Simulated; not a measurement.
**HgPt3 (Pm-3m): scan of the energy under strain, by script**

Wanted for HgPt3 (Pm-3m): a scan of the energy under strain.

Program: an electronic-structure code, driven from Python. Level of theory: DFT PBEsol, plane waves, PAW. These are calculated values, not measurements.

**1. The system**

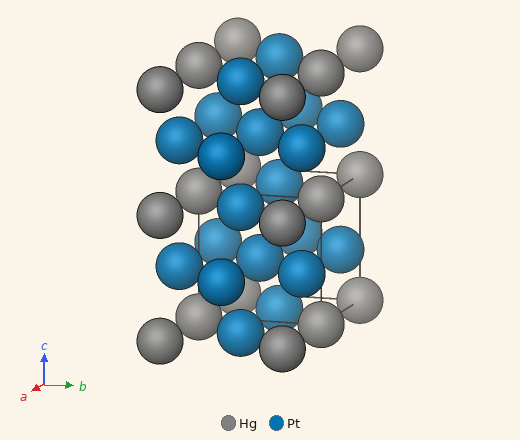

The starting structure, viewed slightly off an axis; mercury grey, platinum blue. 2×1×2 cells are drawn. Atoms on cell faces are repeated.

No structure file is read: the coordinates are typed or built in the script.

**2. The code**

strain.py

```python
"""Energy of HgPt3 under biaxial strain, ions carried with the cell."""

import warnings

import dft
import matplotlib.pyplot as plt
import numpy as np

ECUT = 550
FUNCTIONAL = "pbesol"
FILLING = "fermi_dirac"
TOLERANCE = 1e-10
MESH = (9, 9, 9)

VECTORS = np.array([
    [4.07257, 0.0, 0.0],
    [0.0, 4.07257, 0.0],
    [0.0, 0.0, 4.07257],
])
SITES = [
    ("Hg", [0.0, 0.0, 0.0]),
    ("Pt", [0.0, 0.5, 0.5]),
    ("Pt", [0.5, 0.5, 0.0]),
    ("Pt", [0.5, 0.0, 0.5]),
]


def make_crystal(cell):
    crystal = dft.Crystal(lattice=dft.Lattice.of(cell))
    for symbol, position in SITES:
        crystal = crystal.atom(symbol, position)
    return crystal


def main() -> None:
    warnings.simplefilter("ignore", dft.DeckWarning)

    # clamped ions: the fractional positions stay as typed
    values = np.linspace(-0.05, 0.05, 5)
    energies = []
    for d in values:
        strain = np.diag([d, d, 0])
        cell = VECTORS @ (np.eye(3) + strain)
        base = make_crystal(cell).calculation()
        base = base.basis(ECUT)
        base = base.pseudopotentials("paw")
        base = base.functional(FUNCTIONAL)
        base = base.occupations(FILLING, width=50 * dft.meV).scf(tolerance=TOLERANCE)
        base = base.kpoints(*MESH).stress()
        rep = base.run().report
        energies.append(rep["free_energy_ev"] / len(SITES))
        s = rep["stress_gpa"]
        print(f"d = {d:+.4f}  stress xx yy zz xy (GPa, compression positive): {s[0][0]:8.3f} {s[1][1]:8.3f} {s[2][2]:8.3f} {s[0][1]:8.3f}")
    energies = np.array(energies)

    for value, e in zip(values, energies):
        print(f"strain {value:7.3f}   E - Emin = {1000 * (e - energies.min()):9.3f} meV/atom")
    plt.figure(figsize=(4.5, 3))
    plt.plot(values, 1000 * (energies - energies.min()), "o-")
    plt.xlabel("strain")
    plt.ylabel("meV/atom")
    plt.tight_layout()
    plt.savefig("strain.png", dpi=100)
    curvature = 2 * np.polyfit(values, energies, 3)[1]
    volume = abs(np.linalg.det(VECTORS)) / len(SITES)
    print(f"d2E/dd2 over the volume: {curvature / volume * 160.21766:.1f} GPa")


if __name__ == "__main__":
    main()
```

**3. Launch**

Started as:

```console
> python strain.py
```

Log:

```text
d = -0.0500  stress xx yy zz xy (GPa, compression positive):   14.723   14.723   10.540    0.000
d = -0.0250  stress xx yy zz xy (GPa, compression positive):    0.143    0.143   -1.235   -0.000
d = +0.0000  stress xx yy zz xy (GPa, compression positive):  -10.278  -10.278  -10.278   -0.000
d = +0.0250  stress xx yy zz xy (GPa, compression positive):  -17.624  -17.624  -17.040    0.000
d = +0.0500  stress xx yy zz xy (GPa, compression positive):  -22.671  -22.671  -21.923    0.000
strain  -0.050   E - Emin =    35.381 meV/atom
strain  -0.025   E - Emin =     0.000 meV/atom
strain   0.000   E - Emin =    28.015 meV/atom
strain   0.025   E - Emin =   103.714 meV/atom
strain   0.050   E - Emin =   214.823 meV/atom
d2E/dd2 over the volume: 738.8 GPa
```

It took 69 s on 1 thread of Arm Neoverse V2, shared host; peak memory 0.62 GiB.

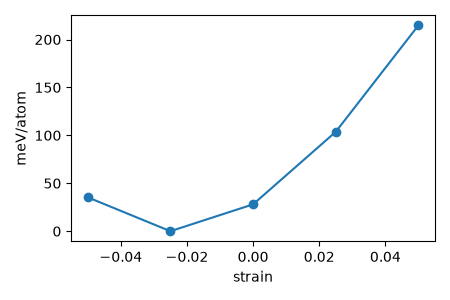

strain.png, as the script drew it.

**4. The engine's runs**

The 5 runs, in the order started:

```
run  strain  energy from run 2 (meV/atom)  pressure (GPa)  SCF cycles  CPU time (s)
  1  -0.050                         35.38           13.33           9            13
  2  -0.025                          0.00           -0.32           9            14
  3   0.000                         28.01          -10.28           9           6.8
  4   0.025                        103.71          -17.43           9            15
  5   0.050                        214.82          -22.42           9            17
```

Energies are free energies F = E - TS of the smeared occupations. 

**5. Results**

```
                  quantity            value
curvature under the strain        738.8 GPa
             runs compared                5
           range of energy  214.82 meV/atom
      lowest point, strain           -0.025
```

In words: Against the unstrained cell the energy per atom changes by +7.37 meV at one end of the scan and +186.81 meV at the other, and its second derivative over the volume is 738.8 GPa. Notes:
- No spin polarisation was allowed.
- The curvature belongs to this strain pattern and to the cell's stress; it equals a single elastic constant only for simple patterns.
- In a metal a curvature from energy changes of a few meV or less hangs on mesh and smearing, in size and even in sign.
- Spin-orbit coupling, which matters for elements this heavy, is left out.
- At these settings the cell as given stands under about -10 GPa, so it isn't at this functional's equilibrium volume.
- The structure comes from a database of computed cells and needn't be a stable or known phase.
- The ions keep their fractional positions (clamped ions).
